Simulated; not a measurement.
# CuI: a trial structure relaxed, part 2 of 4

Where does CuI go from the start given, structure listed in a database for this formula (Pc, No. 7)?

DFT PBE, scalar-relativistic, plane waves, PAW.

**3. The relaxation**

Input file input.yaml:

```yaml
crystal:
  lattice:
    - [4.2537394295, 0.0, 0.0]
    - [0.0, 8.51185989, 0.0]
    - [-4.2492013865, 0.0, 6.0158311103]
  atoms:
    - { symbol: Cu, position: [0.7246473, 0.62640082, 0.26697891] }
    - { symbol: Cu, position: [0.7246473, 0.37359918, 0.76697891] }
    - { symbol: Cu, position: [0.73916597, 0.12391775, 0.26957505] }
    - { symbol: Cu, position: [0.73916597, 0.87608225, 0.76957505] }
    - { symbol: I, position: [0.97567191, 0.62482571, 0.01707121] }
    - { symbol: I, position: [0.97567191, 0.37517429, 0.51707121] }
    - { symbol: I, position: [0.98761681, 0.12526184, 0.01927583] }
    - { symbol: I, position: [0.98761681, 0.87473816, 0.51927583] }
basis:
  ecutwfc: 420
kpoints:
  mp_grid: { grid: [8, 4, 6] }
hamiltonian:
  xc: pbe
scf:
  occupations: { method: gaussian, width: 0.02 }
output:
  forces: true
  stress: true
  eigenvalues: true
relax:
  adjacent_minimum: "off"
  f_tol: 0.01
  max_steps: 80
  cell: { stress_tol: 0.05 }
```

Run with:

```bash
$ dft run input.yaml --threads 4 --pin off --max-ram 10240MiB --backend cpu --events-out ev --progress --plain --runs-dir out
```

The log of the run:

```text
Warning: RAYON_NUM_THREADS=4 ignored (pool sized by the plan → 4); use --threads N
Engine: dft, x86_64-unknown-linux-gnu
Pseudopotentials: kind: paw
Pseudopotential: Cu, paw, valence charge 19, recommended cutoff 420 eV (normal), Cu.paw
Pseudopotential: I, paw, valence charge 17, recommended cutoff 420 eV (normal), I.paw
Functional definition: PBE
  parameter kappa = 0.804
  parameter beta = 0.06672455060314922
  exchange = pbe_x(kappa = kappa, mu = beta*pi^2/3)
  correlation = pbe_c(beta = beta)
Crystal: 8 atoms, lattice volume = 217.817 Å³
Basis set: ecut = 420 eV, 4279 PW (Γ), exchange–correlation on 60×120×100 points (8 copies of the dense FFT grid, shifted against one another)
Bands: 87, of which v1, the nominal top of the filled ones, is band 72 counted from 1 (71 counted from 0)
Symmetry: 2 space group operations
Space group: Pc (ITA 7), of the structure as read, at distance tolerance 6.0e-5 Å
k-points: 78 of 192 (time reversal used)
Non-local potential: Cu, projectors of the file, l = 0: 3, l = 1: 2, l = 2: 3, l = 3: 1
Non-local potential: I, projectors of the file, l = 0: 2, l = 1: 2, l = 2: 2, l = 3: 2
PAW form: soft (Blöchl's): semilocal exchange-correlation on the pseudo side does not see the compensation charge
PAW one-centre angular grid: Cu, 590 points (default); XC on 64 Gauss nodes
PAW one-centre angular grid: I, 590 points (default); XC on 64 Gauss nodes
Initial density: superposition of atomic densities (neutral atoms: chi_scale 0, normalization atom), corrected by the library's trained network
Initial wavefunctions: pseudopotential atomic-orbital guess
Functional: x = pbe(κ = 0.804, μ = 0.2195149727645171), c = pbe(β = 0.06672455060314922)
SCF iter   1: F=—  HF=-56553.435815 eV  |F-HF|=—  |Δ(HF+E_count)|=         —  Δρ=1.00e-3  dr2=1.63e-3  ethr=1.77e-3  ⟨swp⟩=7.0  Hψ=27953  notcnv=0  defer=102
preconditioner: auto → Resta (q_TF=auto, 2.546 Å⁻¹)  ε∞=6.8  [insulator: Δε(μ)=1.190 eV  Ē_g=8.902 eV  σ=0.020 eV  W_gap=1.00  n_scr=56 (ndim 8)  ℏωp=21.3 eV  f_vac=0.171  D(μ)=0.00/eV (n_scr^D=0)  ε∞_Penn≈6.8]
SCF iter   2: F=—  HF=-56553.437602 eV  |F-HF|=—  |Δ(HF+E_count)|=   1.79e-3  Δρ=1.03e-3  dr2=1.44e-3  ethr=1.13e-6  ⟨swp⟩=2.5  Hψ=14048  notcnv=0  defer=684
SCF iter   3: F=—  HF=-56553.437348 eV  |F-HF|=—  |Δ(HF+E_count)|=   2.54e-4  Δρ=2.95e-4  dr2=3.51e-4  ethr=9.97e-7  ⟨swp⟩=2.0  Hψ=8107  notcnv=0  defer=684
SCF iter   4: F=—  HF=-56553.437443 eV  |F-HF|=—  |Δ(HF+E_count)|=   9.56e-5  Δρ=1.37e-4  dr2=4.79e-5  ethr=2.44e-7  ⟨swp⟩=2.0  Hψ=8880  notcnv=0  defer=684
SCF iter   5: F=—  HF=-56553.437415 eV  |F-HF|=—  |Δ(HF+E_count)|=   2.86e-5  Δρ=5.26e-5  dr2=1.08e-5  ethr=3.33e-8  ⟨swp⟩=2.0  Hψ=8792  notcnv=0  defer=684
SCF iter   6: F=—  HF=-56553.437429 eV  |F-HF|=—  |Δ(HF+E_count)|=   1.44e-5  Δρ=2.27e-5  dr2=1.42e-6  ethr=7.51e-9  ⟨swp⟩=2.0  Hψ=8880  notcnv=0  defer=684
SCF iter   7: F=—  HF=-56553.437431 eV  |F-HF|=—  |Δ(HF+E_count)|=   2.25e-6  Δρ=2.52e-5  dr2=8.14e-7  ethr=9.87e-10  ⟨swp⟩=2.0  Hψ=8872  notcnv=0  defer=684
SCF iter   8: F=—  HF=-56553.437432 eV  |F-HF|=—  |Δ(HF+E_count)|=   8.49e-8  Δρ=2.19e-5  dr2=6.35e-7  ethr=5.65e-10  ⟨swp⟩=2.0  Hψ=10908  notcnv=0  defer=684
SCF iter   9: F=-56553.437431 eV  HF=-56553.437431 eV  |F-HF|=4.08e-8  |Δ(HF+E_count)|=   1.50e-7  Δρ=6.62e-6  dr2=6.91e-8  ethr=6.94e-11  ⟨swp⟩=10.4  Hψ=33661  notcnv=0
SCF 1 converged in 9 iterations: F = -56553.437431 eV  dr2 = 6.91e-8
relax step   1: F+E_penalty+E_count = -56553.43743132 eV  Δ(F+E_penalty+E_count) = +0.000e0 eV  max|allowed force component| = 2.116e-2 eV/Å  Δτ_max = 0.0000 Å  P = +1.301 GPa  Ω = 217.817 Å³  (9 SCF iters, dr2 threshold 1.00e-7 eV, accepted)
Crystal: 8 atoms, lattice volume = 224.929 Å³
Basis set: ecut = 420 eV, 4367 PW (Γ), exchange–correlation on 60×120×100 points (8 copies of the dense FFT grid, shifted against one another)
Initial density: handed on by an earlier stage of this run
Initial wavefunctions: those handed on with the density
iter 1 solved again at ethr=7.49e-6 eV; its pass at ethr=3.10e-3 eV (dr2=1.08e-2 eV) is discarded
SCF iter   1: F=—  HF=-56553.466654 eV  |F-HF|=—  |Δ(HF+E_count)|=         —  Δρ=2.49e-3  dr2=1.17e-2  ethr=7.49e-6  ⟨swp⟩=3.6  Hψ=35700  notcnv=0  defer=4
preconditioner: auto → Resta (q_TF=auto, 2.533 Å⁻¹)  ε∞=6.8  [insulator: Δε(μ)=1.115 eV  Ē_g=8.750 eV  σ=0.020 eV  W_gap=1.00  n_scr=64 (ndim 8)  ℏωp=21.0 eV  f_vac=0.185  D(μ)=0.00/eV (n_scr^D=0)  ε∞_Penn≈6.8]
SCF iter   2: F=—  HF=-56553.464627 eV  |F-HF|=—  |Δ(HF+E_count)|=   2.03e-3  Δρ=1.03e-3  dr2=3.62e-3  ethr=7.49e-6  ⟨swp⟩=2.3  Hψ=9957  notcnv=0  defer=14
SCF iter   3: F=—  HF=-56553.464148 eV  |F-HF|=—  |Δ(HF+E_count)|=   4.79e-4  Δρ=1.32e-3  dr2=2.30e-3  ethr=2.51e-6  ⟨swp⟩=2.1  Hψ=10438  notcnv=0  defer=26
SCF iter   4: F=—  HF=-56553.463680 eV  |F-HF|=—  |Δ(HF+E_count)|=   4.69e-4  Δρ=1.96e-4  dr2=1.09e-4  ethr=1.60e-6  ⟨swp⟩=2.0  Hψ=9108  notcnv=0  defer=26
SCF iter   5: F=—  HF=-56553.463672 eV  |F-HF|=—  |Δ(HF+E_count)|=   7.56e-6  Δρ=7.41e-5  dr2=1.55e-5  ethr=7.60e-8  ⟨swp⟩=2.6  Hψ=13318  notcnv=0  defer=26
SCF iter   6: F=—  HF=-56553.463687 eV  |F-HF|=—  |Δ(HF+E_count)|=   1.47e-5  Δρ=1.24e-4  dr2=2.14e-5  ethr=1.08e-8  ⟨swp⟩=2.0  Hψ=12246  notcnv=0  defer=26
SCF iter   7: F=—  HF=-56553.463682 eV  |F-HF|=—  |Δ(HF+E_count)|=   4.26e-6  Δρ=3.36e-5  dr2=1.75e-6  ethr=1.08e-8  ⟨swp⟩=2.0  Hψ=12054  notcnv=0  defer=26
SCF iter   8: F=-56553.463683 eV  HF=-56553.463683 eV  |F-HF|=3.23e-7  |Δ(HF+E_count)|=   4.50e-7  Δρ=1.37e-5  dr2=3.12e-7  ethr=5.56e-10  ⟨swp⟩=7.7  Hψ=28090  notcnv=0
SCF 2 converged in 8 iterations: F = -56553.463683 eV  dr2 = 3.12e-7
relax step   2: F+E_penalty+E_count = -56553.46368327 eV  Δ(F+E_penalty+E_count) = -2.625e-2 eV  max|allowed force component| = 1.442e-2 eV/Å  Δτ_max = 0.0192 Å  P = -0.041 GPa  Ω = 224.929 Å³  energy of the carried Pulay correction = -1.996e-3 eV  (8 SCF iters, dr2 threshold 8.00e-7 eV, accepted)
Crystal: 8 atoms, lattice volume = 224.733 Å³
iter 1 solved again at ethr=9.30e-8 eV; its pass at ethr=3.10e-3 eV (dr2=1.34e-4 eV) is discarded
SCF iter   1: F=—  HF=-56553.464071 eV  |F-HF|=—  |Δ(HF+E_count)|=         —  Δρ=2.43e-4  dr2=1.53e-4  ethr=9.30e-8  ⟨swp⟩=3.2  Hψ=28139  notcnv=0  defer=1
preconditioner: auto → Resta (q_TF=auto, 2.533 Å⁻¹)  ε∞=6.8  [insulator: Δε(μ)=1.099 eV  Ē_g=8.745 eV  σ=0.020 eV  W_gap=1.00  n_scr=64 (ndim 8)  ℏωp=21.0 eV  f_vac=0.182  D(μ)=0.00/eV (n_scr^D=0)  ε∞_Penn≈6.8]
SCF iter   2: F=—  HF=-56553.464037 eV  |F-HF|=—  |Δ(HF+E_count)|=   3.43e-5  Δρ=1.28e-4  dr2=4.15e-5  ethr=9.30e-8  ⟨swp⟩=2.0  Hψ=11156  notcnv=0
SCF iter   3: F=—  HF=-56553.464030 eV  |F-HF|=—  |Δ(HF+E_count)|=   6.34e-6  Δρ=1.07e-4  dr2=1.52e-5  ethr=2.88e-8  ⟨swp⟩=2.9  Hψ=12147  notcnv=0
SCF iter   4: F=—  HF=-56553.464027 eV  |F-HF|=—  |Δ(HF+E_count)|=   3.08e-6  Δρ=3.06e-5  dr2=1.50e-6  ethr=1.06e-8  ⟨swp⟩=2.0  Hψ=12402  notcnv=0
SCF iter   5: F=—  HF=-56553.463968 eV  |F-HF|=—  |Δ(HF+E_count)|=   5.98e-5  Δρ=7.81e-6  dr2=1.51e-7  ethr=1.04e-9  ⟨swp⟩=2.0  Hψ=8392  notcnv=0
SCF iter   6: F=—  HF=-56553.463968 eV  |F-HF|=—  |Δ(HF+E_count)|=   1.08e-7  Δρ=1.13e-5  dr2=1.72e-7  ethr=1.05e-10  ⟨swp⟩=2.0  Hψ=12246  notcnv=0
SCF iter   7: F=-56553.463968 eV  HF=-56553.463968 eV  |F-HF|=5.56e-9  |Δ(HF+E_count)|=   3.75e-8  Δρ=1.75e-6  dr2=7.61e-9  ethr=9.02e-12  ⟨swp⟩=4.6  Hψ=28964  notcnv=0
the search or the solves at the SCF's close seem to have found levels that the self-consistency loop had missed (the run counts 3). By its estimate they hold under 1e-12 electrons; where the run keeps them, the occupations were computed again with them
SCF 3 converged in 7 iterations: F = -56553.463968 eV  dr2 = 7.61e-9
relax step   3: F+E_penalty+E_count = -56553.46396762 eV  Δ(F+E_penalty+E_count) = -2.843e-4 eV  max|allowed force component| = 9.519e-3 eV/Å  Δτ_max = 0.0038 Å  P = -0.009 GPa  Ω = 224.733 Å³  energy of the carried Pulay correction = -1.942e-3 eV  (7 SCF iters, dr2 threshold 1.30e-8 eV, accepted)
Initial wavefunctions: pseudopotential atomic-orbital guess (no wavefunctions were taken with the density)
iter 1 solved again at ethr=4.10e-7 eV; its pass at ethr=3.10e-3 eV (dr2=5.91e-4 eV) is discarded
SCF iter   1: F=—  HF=-56553.442995 eV  |F-HF|=—  |Δ(HF+E_count)|=         —  Δρ=5.25e-4  dr2=2.73e-5  ethr=4.10e-7  ⟨swp⟩=4.3  Hψ=45959  notcnv=0
preconditioner: auto → Resta (q_TF=auto, 2.533 Å⁻¹)  ε∞=6.8  [insulator: Δε(μ)=1.104 eV  Ē_g=8.748 eV  σ=0.020 eV  W_gap=1.00  n_scr=64 (ndim 8)  ℏωp=21.0 eV  f_vac=0.182  D(μ)=0.00/eV (n_scr^D=0)  ε∞_Penn≈6.8]
SCF iter   2: F=—  HF=-56553.459844 eV  |F-HF|=—  |Δ(HF+E_count)|=   1.68e-2  Δρ=2.66e-4  dr2=3.99e-6  ethr=1.90e-8  ⟨swp⟩=2.1  Hψ=10733  notcnv=0
SCF iter   3: F=—  HF=-56553.464928 eV  |F-HF|=—  |Δ(HF+E_count)|=   5.08e-3  Δρ=1.12e-4  dr2=4.28e-6  ethr=2.77e-9  ⟨swp⟩=2.1  Hψ=13192  notcnv=0
SCF iter   4: F=—  HF=-56553.465615 eV  |F-HF|=—  |Δ(HF+E_count)|=   6.87e-4  Δρ=4.44e-5  dr2=4.34e-7  ethr=2.77e-9  ⟨swp⟩=2.0  Hψ=9298  notcnv=0
SCF iter   5: F=—  HF=-56553.465768 eV  |F-HF|=—  |Δ(HF+E_count)|=   1.54e-4  Δρ=7.91e-6  dr2=1.20e-7  ethr=3.02e-10  ⟨swp⟩=2.0  Hψ=9466  notcnv=0
SCF iter   6: F=—  HF=-56553.465771 eV  |F-HF|=—  |Δ(HF+E_count)|=   2.48e-6  Δρ=2.01e-6  dr2=2.08e-8  ethr=8.36e-11  ⟨swp⟩=2.0  Hψ=9278  notcnv=0
SCF iter   7: F=—  HF=-56553.465771 eV  |F-HF|=—  |Δ(HF+E_count)|=   2.09e-8  Δρ=4.19e-6  dr2=2.40e-8  ethr=1.44e-11  ⟨swp⟩=2.0  Hψ=12090  notcnv=0
SCF iter   8: F=—  HF=-56553.465771 eV  |F-HF|=—  |Δ(HF+E_count)|=   2.62e-8  Δρ=2.47e-6  dr2=1.08e-8  ethr=1.44e-11  ⟨swp⟩=2.0  Hψ=9226  notcnv=0
SCF iter   9: F=-56553.465771 eV  HF=-56553.465771 eV  |F-HF|=7.71e-10  |Δ(HF+E_count)|=   2.79e-8  Δρ=1.47e-7  dr2=3.18e-11  ethr=1.00e-12  ⟨swp⟩=6.3  Hψ=34445  notcnv=0
SCF 4 converged in 9 iterations: F = -56553.465771 eV  dr2 = 3.18e-11
relax step   4: F+E_penalty+E_count = -56553.46577096 eV  Δ(F+E_penalty+E_count) = -1.803e-3 eV  max|allowed force component| = 9.518e-3 eV/Å  Δτ_max = 0.0000 Å  P = -0.016 GPa  Ω = 224.733 Å³  stress off target by 1.98e-2 GPa  SCF on the basis re-selected at this cell (its energy is not comparable with the rows above)  (9 SCF iters)
basis re-selected at this cell: Δ(F+E_penalty+E_count) = -1.803e-3 eV, ΔP = -0.008 GPa vs the last step (what re-selecting the basis moved, of the pressure what is left beyond the Pulay correction that the steps carried, after the strain that the cell walked since its last selection, with what the two solves' SCF thresholds leave and, on support functions, any second-order correction that the steps lacked; it is no measure of the basis error at this ecutwfc). This SCF's stress stands 1.98e-2 GPa from its target on what of the cell is left free (relax.cell.stress_tol is 5.00e-2 GPa) and its largest allowed force component is 9.52e-3 eV/Å (relax.f_tol is 1.00e-2 eV/Å): within both
SCF converged after 9 iterations
Free energy (F): -56553.465771 eV
Harris-Foulkes:  -56553.465771 eV  (|F-HF|=7.71e-10)
Internal energy: -56553.465771 eV  (E = F + TS)
E sigma→0 (E₀):  -56553.465771 eV
Fermi energy:    8.586117 eV
--- Per-component energies (eV) ---
  E_band       = -3483.135262
  E_kinetic    = 1957.196980
  E_local      = -30569.061595  (includes V_loc(G=0)·N_el)
  E_nonlocal   = 1255.048556
  E_hartree    = 14204.473678
  E_xc         = -860.614582
  E_vxc        = -963.707979  (∫ρ·V_xc dr)
  E_paw        = -25969.903977  (= ΣΔE_a)
  E_vpaw       = -3571.558919  (= ΣTr[D̂ρ^β])
  E_aug_tail   = 0.001060  (compensation charges beyond the density's cutoff)
  E_ewald      = -16570.605890
  E_smearing   = -0.000000  (= −TS)
  E_closure    = -0.000000  (closes the sum)
  Σ components = -56553.465771   (vs F -56553.465771, Δ=0.00e0)
--- Forces (eV/Å), atoms counted from 1 ---
  atom   1  Cu     0.00712419    -0.00666124     0.00309381
  atom   2  Cu     0.00712419     0.00666124     0.00309381
  atom   3  Cu    -0.00951819     0.00479929    -0.00276888
  atom   4  Cu    -0.00951819    -0.00479929    -0.00276888
  atom   5  I     -0.00539718     0.00176585    -0.00199533
  atom   6  I     -0.00539718    -0.00176585    -0.00199533
  atom   7  I      0.00779120    -0.00293954     0.00167041
  atom   8  I      0.00779120     0.00293954     0.00167041
  max |Σ_I F_I| component: 2.79e-8 eV/Å
--- Stress (GPa, compression-positive) ---
       -0.015977       0.000000      -0.003713
        0.000000      -0.016851       0.000000
       -0.003713       0.000000      -0.016217
  P = ⅓ Tr σ = -0.0163 GPa (-0.163 kbar)
--- Band table (eV; the first three rows and the last of 78) ---
  k-point 0: bands = ["-103.4134", "-103.4134", "-103.4133", "-103.4133", "-60.8282", "-60.8282", "-60.8281", "-60.8281", "-60.8276", "-60.8276", "-60.8276", "-60.8275", "-60.8270", "-60.8270", "-60.8268", "-60.8267", "-37.6917", "-37.6916", "-37.6914", "-37.6912", "-37.6909", "-37.6908", "-37.6884", "-37.6883", "-37.6880", "-37.6879", "-37.6876", "-37.6875", "-37.6871", "-37.6870", "-37.6865", "-37.6864", "-37.6838", "-37.6836", "-37.6833", "-37.6832", "-5.9506", "-5.4199", "-5.4198", "-5.2270", "2.4984", "3.0087", "3.0088", "3.8461", "3.8465", "4.3029", "4.3031", "4.4203", "4.4212", "4.4218", "4.4547", "4.4560", "6.1815", "6.1818", "6.1974", "6.2199", "6.2205", "6.2209", "6.2215", "6.2743", "6.3080", "6.5112", "6.5116", "6.5695", "6.5696", "6.6873", "6.6874", "7.3694", "7.3707", "8.0356", "8.0358", "8.0361", "9.1359", "10.7628", "10.9362", "11.4545", "11.4550", "12.9205", "12.9205", "12.9208", "13.2769", "13.2773", "13.8348", "13.8359", "14.2116", "14.2127", "16.1525"]
  k-point 1: bands = ["-103.4134", "-103.4134", "-103.4133", "-103.4133", "-60.8282", "-60.8282", "-60.8281", "-60.8281", "-60.8276", "-60.8276", "-60.8276", "-60.8275", "-60.8270", "-60.8270", "-60.8268", "-60.8267", "-37.6917", "-37.6916", "-37.6914", "-37.6912", "-37.6909", "-37.6908", "-37.6884", "-37.6883", "-37.6880", "-37.6879", "-37.6876", "-37.6875", "-37.6871", "-37.6870", "-37.6865", "-37.6864", "-37.6837", "-37.6836", "-37.6833", "-37.6832", "-5.9076", "-5.4175", "-5.4174", "-5.2821", "2.6098", "2.8262", "2.8262", "4.0486", "4.0487", "4.2649", "4.3106", "4.3109", "4.4129", "4.4130", "4.4510", "4.4520", "6.1267", "6.1980", "6.1982", "6.2064", "6.2249", "6.2252", "6.2270", "6.3022", "6.4153", "6.4157", "6.4281", "6.6420", "6.6421", "6.8707", "6.8711", "7.3624", "7.3636", "7.7059", "7.8941", "7.8941", "9.6889", "10.7903", "11.0746", "11.1119", "11.1127", "12.5804", "13.1052", "13.1059", "13.1773", "13.1776", "13.9581", "13.9588", "14.5472", "14.5479", "16.5155"]
  k-point 2: bands = ["-103.4134", "-103.4134", "-103.4133", "-103.4133", "-60.8282", "-60.8282", "-60.8281", "-60.8281", "-60.8276", "-60.8276", "-60.8276", "-60.8276", "-60.8270", "-60.8270", "-60.8267", "-60.8267", "-37.6916", "-37.6916", "-37.6914", "-37.6913", "-37.6909", "-37.6908", "-37.6884", "-37.6883", "-37.6879", "-37.6879", "-37.6876", "-37.6875", "-37.6871", "-37.6870", "-37.6865", "-37.6864", "-37.6837", "-37.6837", "-37.6833", "-37.6833", "-5.7868", "-5.4273", "-5.4126", "-5.4123", "2.5805", "2.5806", "2.9214", "3.8649", "4.3274", "4.3284", "4.3330", "4.3337", "4.3910", "4.3911", "4.4438", "4.4444", "6.1012", "6.1687", "6.2317", "6.2317", "6.2375", "6.2376", "6.2427", "6.2862", "6.3278", "6.3278", "6.6762", "6.8521", "6.8521", "7.1727", "7.1732", "7.2913", "7.3478", "7.3484", "7.5568", "7.5569", "10.4790", "10.4797", "10.6146", "10.9673", "11.3267", "11.9479", "13.2739", "13.2742", "13.6009", "13.6012", "13.8579", "13.8579", "15.3445", "15.3448", "15.4429"]
  k-point 77: bands = ["-103.4134", "-103.4134", "-103.4133", "-103.4133", "-60.8282", "-60.8282", "-60.8281", "-60.8281", "-60.8276", "-60.8276", "-60.8276", "-60.8276", "-60.8270", "-60.8270", "-60.8267", "-60.8267", "-37.6917", "-37.6917", "-37.6912", "-37.6912", "-37.6907", "-37.6907", "-37.6883", "-37.6883", "-37.6878", "-37.6878", "-37.6875", "-37.6875", "-37.6870", "-37.6870", "-37.6865", "-37.6865", "-37.6837", "-37.6837", "-37.6832", "-37.6832", "-5.3283", "-5.3283", "-5.3243", "-5.3243", "2.8084", "2.8084", "2.8114", "2.8114", "4.0385", "4.0385", "4.0483", "4.0483", "4.3148", "4.3148", "4.3227", "4.3227", "6.1431", "6.1431", "6.1451", "6.1451", "6.2560", "6.2560", "6.2574", "6.2574", "6.4213", "6.4213", "6.4240", "6.4240", "6.6280", "6.6280", "6.6322", "6.6322", "6.8911", "6.8911", "6.8959", "6.8959", "11.5431", "11.5431", "11.5556", "11.5556", "11.7159", "11.7159", "11.7296", "11.7296", "14.2991", "14.2991", "14.3081", "14.3081", "16.5138", "16.5138", "16.5231"]
--- Relaxed structure (3 steps of the walk, 3 accepted, 1 SCFs on fresh bases) ---
  F+E_penalty+E_count = -56553.46577096 eV   max|allowed force component| = 9.518e-3 eV/Å   (the final SCF, on the basis selected at the relaxed cell)
  cell:  # Å, volume = 224.7333 Å³
    - [4.2992229301793685, -9.849773040989813e-18, -0.0016906380374699596]
    - [-1.9709690605815822e-17, 8.598375154599621, 3.7559037043743804e-19]
    - [-4.297027340680655, 1.0104716712498103e-17, 6.081095074595286]
  atoms:
    - { symbol: Cu, position: [0.7300190625446437, 0.6254802579292247, 0.2676758165809622] }
    - { symbol: Cu, position: [0.7300190625446437, 0.3745197420707751, 0.7676758165809623] }
    - { symbol: Cu, position: [0.7336591319664306, 0.12468598370008843, 0.2687653277796172] }
    - { symbol: Cu, position: [0.7336591319664307, 0.8753140162999116, 0.7687653277796174] }
    - { symbol: I, position: [0.9810510666097156, 0.6248306320550091, 0.01797381543079211] }
    - { symbol: I, position: [0.9810510666097157, 0.37516936794499084, 0.5179738154307921] }
    - { symbol: I, position: [0.98237272887921, 0.12511708628553228, 0.018486040208628596] }
    - { symbol: I, position: [0.9823727288792101, 0.8748829137144677, 0.5184860402086288] }
```

Wall time 92 s (4 threads of Intel Xeon 6975P-C (Granite Rapids), shared host); peak memory 1.5 GiB.

Step by step:

```
step  E - E(step 1) (eV/cell)  largest force component (eV/Å)  pressure (GPa)  volume (Å³)
   1                   0.0000                          0.0212            1.30       217.82
   2                  -0.0263                          0.0144           -0.04       224.93
   3                  -0.0265                          0.0095           -0.01       224.73
   4                  -0.0283                          0.0095           -0.02       224.73
```

Step 1 is the start. Step 4 repeats the geometry before it on a plane-wave basis chosen anew for that cell, so its energy need not be comparable with the rows above.

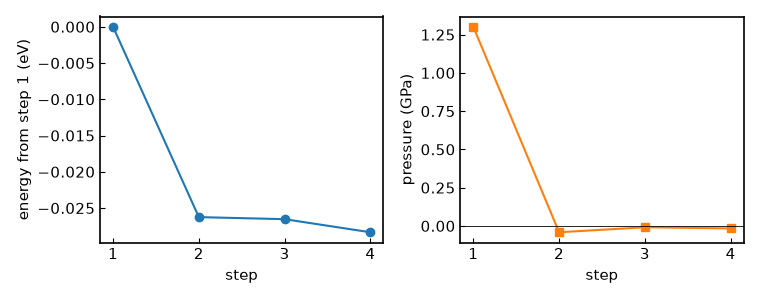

Energy and pressure along the relaxation.

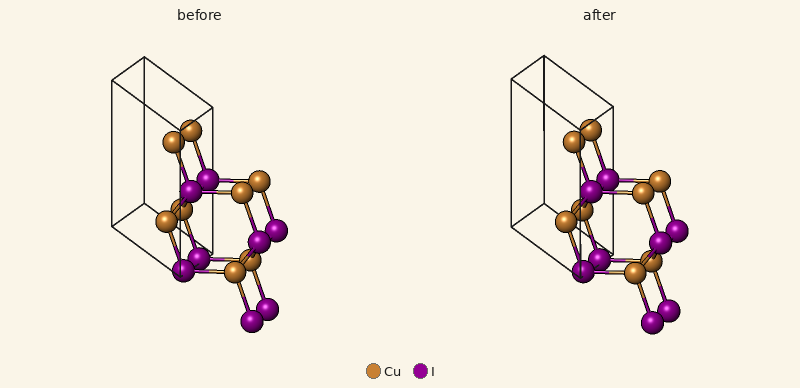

Before and after, at one scale.

|  | before | after | change |
| --- | --- | --- | --- |
| a (Å) | 4.254 | 4.299 | +1.1 % |
| b (Å) | 8.512 | 8.598 | +1.0 % |
| c (Å) | 7.365 | 7.446 | +1.1 % |
| β (°) | 125.23 | 125.27 | 0.0 % |
| volume (Å³/atom) | 27.23 | 28.09 | +3.2 % |
| shortest distance (Å) | 2.599 | 2.629 | +1.2 % |
| space group (0.01 Å) | Pc | Pc | same |

Forces and stress were held to the start's 2 operations: a distortion of lower symmetry was not tested.

[end of part 2 of 4]
